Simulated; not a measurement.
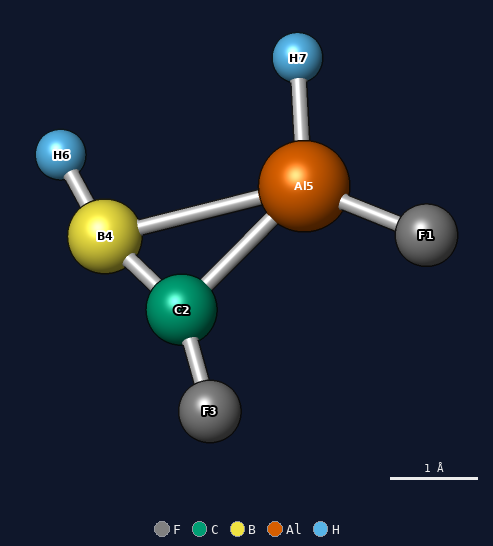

*The structure as given in the input (ball-and-stick view, seen at a tilt; atoms are numbered from 1 in the order of the input). Sticks mark near contacts.*

# Run report: CH$_{2}$AlBF$_{2}$, molecular dynamics (part 1 of 2)

The run: molecular dynamics of CH$_{2}$AlBF$_{2}$. Method and program: RKS revPBE/6-31G*.

The geometry comes from this level: PBE0-D4/def2-TZVP. Figures and captions count atoms from 1; the log counts them from 0 in places.

Input file:
```yaml
crystal:
  periodic: [false, false, false]
  atoms:
    - {symbol: F, position_ang: [1.560840, -1.337441, -1.322275]}
    - {symbol: C, position_ang: [-0.503082, -0.611804, 0.743910]}
    - {symbol: F, position_ang: [-0.478491, -1.877825, 1.102833]}
    - {symbol: B, position_ang: [-0.963179, 0.650134, 0.866622]}
    - {symbol: Al, position_ang: [0.698731, -0.053540, -0.756261]}
    - {symbol: H, position_ang: [-1.151202, 1.799768, 0.724092]}
    - {symbol: H, position_ang: [0.897582, 1.362609, -1.404620]}
basis:
  gaussian: {orbitals: "6-31G*"}
hamiltonian: {xc: {name: revPBE}}
md: {timestep: 1 fs, n_steps: 20, ensemble: nvt_nose_hoover, temperature: 1500, initial_velocities: maxwell_boltzmann, seed: 159}
```

Run on 2 threads of Arm Neoverse V1, 23 GiB of memory available, shared host.

Launched with:
```bash
dft run in.yaml --threads 2 --pin off --events-out ev --progress --plain --max-ram 4352MiB
```

Output:
```
Functional definition: revPBE
  name "revPBE"
  cite "Zhang & Yang, Phys. Rev. Lett. 80, 890 (1998) doi:10.1103/PhysRevLett.80.890"
  cite "Perdew, Burke & Ernzerhof, Phys. Rev. Lett. 77, 3865 (1996) doi:10.1103/PhysRevLett.77.3865"
  parameter kappa = 1.245
  parameter beta = 0.06672455060314922
  exchange = pbe_x(kappa = kappa, mu = beta*pi^2/3)
  correlation = pbe_c(beta = beta)
848 factors; their error is unknown
mean field evaluation 1: about -13765.8758 eV, gradient 5.1e1 eV
mean field evaluation 2: about -13750.1091 eV, gradient 1.0e2 eV
mean field evaluation 4: about -13771.2335 eV, gradient 9.9e0 eV
mean field evaluation 8: about -13771.5022 eV, gradient 1.3e-1 eV
mean field evaluation 16: about -13771.4521 eV, gradient 1.9e-4 eV
mean field -13771.45210413 eV, -506.0915302014 hartree, gradient 5.6e-5 eV, S^2 0.000000; 0 other end points of the search recorded, 0 dependent functions left out
the calculation of the forces begins
reference -13771.45215845 eV, -506.0915321976 hartree; 22, 22 occupied and 61, 61 virtual orbitals, 848 factors
md step     0: t =     0.00 fs  T =  1500.0 K  F+E_penalty+E_count = -13771.45210413 eV  E_kin = 0.969450 eV  conserved = -13770.48265414 eV  (27 SCF iters)
these checks for a lower state are left out or cut short: starts, cluster_reference, orbital_swaps, neighbouring_geometries, increment
848 factors; their error is unknown
mean field -13771.40362333 eV, -506.0897485647 hartree, gradient 1.1e-5 eV, S^2 0.000000; 0 other end points of the search recorded, 0 dependent functions left out
[... from here on the field's lines of each further geometry are left out, up to the last ...]
md step     1: t =     1.00 fs  T =  1431.7 K  F+E_penalty+E_count = -13771.40362333 eV  E_kin = 0.925319 eV  conserved = -13770.47830529 eV  (30 SCF iters)
md step     2: t =     2.00 fs  T =  1244.9 K  F+E_penalty+E_count = -13771.27623300 eV  E_kin = 0.804587 eV  conserved = -13770.47165739 eV  (30 SCF iters)
md step     3: t =     3.00 fs  T =  1086.2 K  F+E_penalty+E_count = -13771.16950831 eV  E_kin = 0.702023 eV  conserved = -13770.46753082 eV  (29 SCF iters)
md step     4: t =     4.00 fs  T =  1052.0 K  F+E_penalty+E_count = -13771.14752089 eV  E_kin = 0.679889 eV  conserved = -13770.46774490 eV  (30 SCF iters)
md step     5: t =     5.00 fs  T =  1137.9 K  F+E_penalty+E_count = -13771.20715253 eV  E_kin = 0.735445 eV  conserved = -13770.47193222 eV  (31 SCF iters)
md step     6: t =     6.00 fs  T =  1246.9 K  F+E_penalty+E_count = -13771.28338367 eV  E_kin = 0.805904 eV  conserved = -13770.47786285 eV  (32 SCF iters)
md step     7: t =     7.00 fs  T =  1248.2 K  F+E_penalty+E_count = -13771.28709587 eV  E_kin = 0.806696 eV  conserved = -13770.48097623 eV  (32 SCF iters)
md step     8: t =     8.00 fs  T =  1088.1 K  F+E_penalty+E_count = -13771.17843812 eV  E_kin = 0.703236 eV  conserved = -13770.47598731 eV  (32 SCF iters)
md step     9: t =     9.00 fs  T =   880.7 K  F+E_penalty+E_count = -13771.03569772 eV  E_kin = 0.569201 eV  conserved = -13770.46749204 eV  (31 SCF iters)
md step    10: t =    10.00 fs  T =   788.1 K  F+E_penalty+E_count = -13770.97707241 eV  E_kin = 0.509340 eV  conserved = -13770.46895022 eV  (31 SCF iters)
md step    11: t =    11.00 fs  T =   790.4 K  F+E_penalty+E_count = -13770.98504899 eV  E_kin = 0.510806 eV  conserved = -13770.47571976 eV  (31 SCF iters)
md step    12: t =    12.00 fs  T =   752.5 K  F+E_penalty+E_count = -13770.96112951 eV  E_kin = 0.486352 eV  conserved = -13770.47655464 eV  (32 SCF iters)
md step    13: t =    13.00 fs  T =   634.5 K  F+E_penalty+E_count = -13770.88100075 eV  E_kin = 0.410100 eV  conserved = -13770.47299320 eV  (32 SCF iters)
md step    14: t =    14.00 fs  T =   500.0 K  F+E_penalty+E_count = -13770.79033078 eV  E_kin = 0.323143 eV  conserved = -13770.46958043 eV  (32 SCF iters)
md step    15: t =    15.00 fs  T =   425.3 K  F+E_penalty+E_count = -13770.74009423 eV  E_kin = 0.274850 eV  conserved = -13770.46792099 eV  (32 SCF iters)
md step    16: t =    16.00 fs  T =   451.5 K  F+E_penalty+E_count = -13770.75688100 eV  E_kin = 0.291826 eV  conserved = -13770.46804322 eV  (32 SCF iters)
md step    17: t =    17.00 fs  T =   576.4 K  F+E_penalty+E_count = -13770.83897055 eV  E_kin = 0.372507 eV  conserved = -13770.46986468 eV  (29 SCF iters)
md step    18: t =    18.00 fs  T =   755.0 K  F+E_penalty+E_count = -13770.95725242 eV  E_kin = 0.487943 eV  conserved = -13770.47329898 eV  (31 SCF iters)
md step    19: t =    19.00 fs  T =   908.2 K  F+E_penalty+E_count = -13771.05917407 eV  E_kin = 0.586949 eV  conserved = -13770.47700362 eV  (31 SCF iters)
the calculation of the forces begins
reference -13771.09355484 eV, -506.0783537579 hartree; 22, 22 occupied and 61, 61 virtual orbitals, 848 factors
848 factors; their error is unknown
mean field evaluation 192: about -13771.0935 eV, gradient 3.3e-2 eV
mean field -13771.09349918 eV, -506.0783517125 hartree, gradient 1.1e-5 eV, S^2 0.000000; 1 other end points of the search recorded, 0 dependent functions left out
the calculation of the forces begins
reference -13771.09355484 eV, -506.0783537579 hartree; 22, 22 occupied and 61, 61 virtual orbitals, 848 factors
md step    20: t =    20.00 fs  T =   962.8 K  F+E_penalty+E_count = -13771.09349918 eV  E_kin = 0.622286 eV  conserved = -13770.47692854 eV  (28 SCF iters)
```

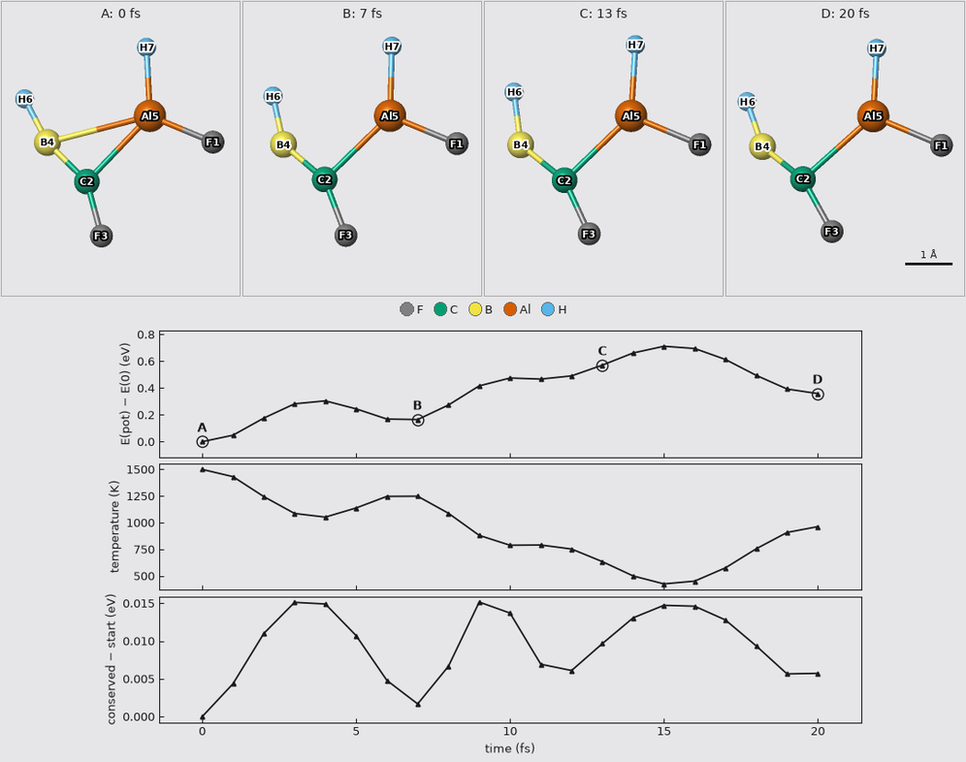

*Frames of the molecular dynamics (ball-and-stick, seen at a tilt) above the curves, on which the letters mark them.*

The trajectory kept here has 21 frames over 20 fs. The temperature starts at 1500 K, ranges from 425 to 1500 K and averages 686 K over the second half. The potential energy ends 0.359 eV above its first value. The conserved quantity stays within 0.015 eV. After an unweighted best fit of the last frame on the first, the root-mean-square displacement is 0.18 Å.

```
Total energy: -13771.09355484 eV, -506.0783537579 hartree
Atom 0 at     1.553981    -1.457556    -1.384857 Å, force    -0.795415     1.196347     0.771441 eV/Å
Atom 1 at    -0.503511    -0.482071     0.889874 Å, force     0.017353     0.041163    -0.906711 eV/Å
Atom 2 at    -0.377811    -1.858630     0.968727 Å, force    -0.475301     1.024274     0.581059 eV/Å
Atom 3 at    -1.235385     0.726016     0.949744 Å, force     1.448999    -2.441234    -0.382762 eV/Å
Atom 4 at     0.745666    -0.067948    -0.711002 Å, force     0.026564    -1.417073     0.040736 eV/Å
Atom 5 at    -1.364667     1.832304     0.654911 Å, force    -0.336398     1.015555     0.087807 eV/Å
Atom 6 at     1.010729     1.258206    -1.470466 Å, force     0.114198     0.580968    -0.191569 eV/Å
Dipole moment:    -0.191888     0.391815     0.117443 e Å
```

Trajectory as extended XYZ (Å, eV, eV/Å), 21 frames, from step=0 to step=20:
```
7
Properties=species:S:1:pos:R:3:forces:R:3 step=0 time_fs=0.0 energy=-13771.45210 temperature=1500.0
F     1.5608   -1.3374   -1.3223    0.4953  -0.7216  -0.3298
C    -0.5031   -0.6118    0.7439    0.0930  -0.1773  -0.0467
F    -0.4785   -1.8778    1.1028    0.0552  -1.0685   0.2643
B    -0.9632    0.6501    0.8666   -0.3145   0.8257   0.0948
Al    0.6987   -0.0535   -0.7563   -0.3510   0.5642   0.2174
H    -1.1512    1.7998    0.7241   -0.0412   0.2870  -0.0420
H     0.8976    1.3626   -1.4046    0.0631   0.2905  -0.1579
7
Properties=species:S:1:pos:R:3:forces:R:3 step=1 time_fs=1.0 energy=-13771.40362 temperature=1431.7
F     1.5629   -1.3469   -1.3275    0.2705  -0.4252  -0.1683
C    -0.5046   -0.5908    0.7511    0.5817  -2.3158   0.0716
F    -0.4726   -1.8815    1.0956    0.0387  -0.2547   0.0612
B    -0.9791    0.6436    0.8758   -0.8464   3.4189  -0.1558
Al    0.6998   -0.0521   -0.7526   -0.2146   0.1574   0.1746
H    -1.1459    1.8463    0.6835    0.0812  -1.0212   0.2397
H     0.9026    1.3456   -1.4102    0.0889   0.4406  -0.2229
7
Properties=species:S:1:pos:R:3:forces:R:3 step=2 time_fs=2.0 energy=-13771.27623 temperature=1244.9
F     1.5651   -1.3566   -1.3328    0.0591  -0.1372  -0.0137
C    -0.5057   -0.5717    0.7583    1.0336  -4.0596   0.1293
F    -0.4667   -1.8854    1.0885    0.0165   0.4233  -0.0796
B    -0.9958    0.6401    0.8848   -1.2295   5.2458  -0.3786
Al    0.7008   -0.0506   -0.7490   -0.0769  -0.1930   0.1091
H    -1.1398    1.8830    0.6453    0.0934  -1.8108   0.4930
H     0.9085    1.3329   -1.4179    0.1037   0.5315  -0.2596
7
Properties=species:S:1:pos:R:3:forces:R:3 step=3 time_fs=3.0 energy=-13771.16951 temperature=1086.2
F     1.5674   -1.3664   -1.3381   -0.1329   0.1339   0.1291
C    -0.5060   -0.5559    0.7656    1.3265  -5.1065   0.1527
F    -0.4608   -1.8890    1.0813   -0.0126   0.9374  -0.1557
B    -1.0135    0.6413    0.8935   -1.3834   6.0878  -0.5618
Al    0.7018   -0.0491   -0.7453    0.0616  -0.4617   0.0134
H    -1.1329    1.9024    0.6117    0.0370  -2.1358   0.6787
H     0.9154    1.3252   -1.4280    0.1038   0.5449  -0.2564
7
Properties=species:S:1:pos:R:3:forces:R:3 step=4 time_fs=4.0 energy=-13771.14752 temperature=1052.0
F     1.5696   -1.3761   -1.3434   -0.3024   0.3825   0.2572
C    -0.5052   -0.5441    0.7730    1.3685  -5.3144   0.1695
F    -0.4550   -1.8921    1.0740   -0.0492   1.2894  -0.1742
B    -1.0326    0.6479    0.9016   -1.2484   5.8768  -0.7083
Al    0.7028   -0.0478   -0.7415    0.1998  -0.6405  -0.1139
H    -1.1255    1.9014    0.5847   -0.0563  -2.0728   0.7794
H     0.9232    1.3228   -1.4407    0.0880   0.4790  -0.2097
```

Timing: the run behind this (7 atoms in its input) took 27 s on 2 threads of Arm Neoverse V1. The machine was shared with other jobs. The program was a development build.
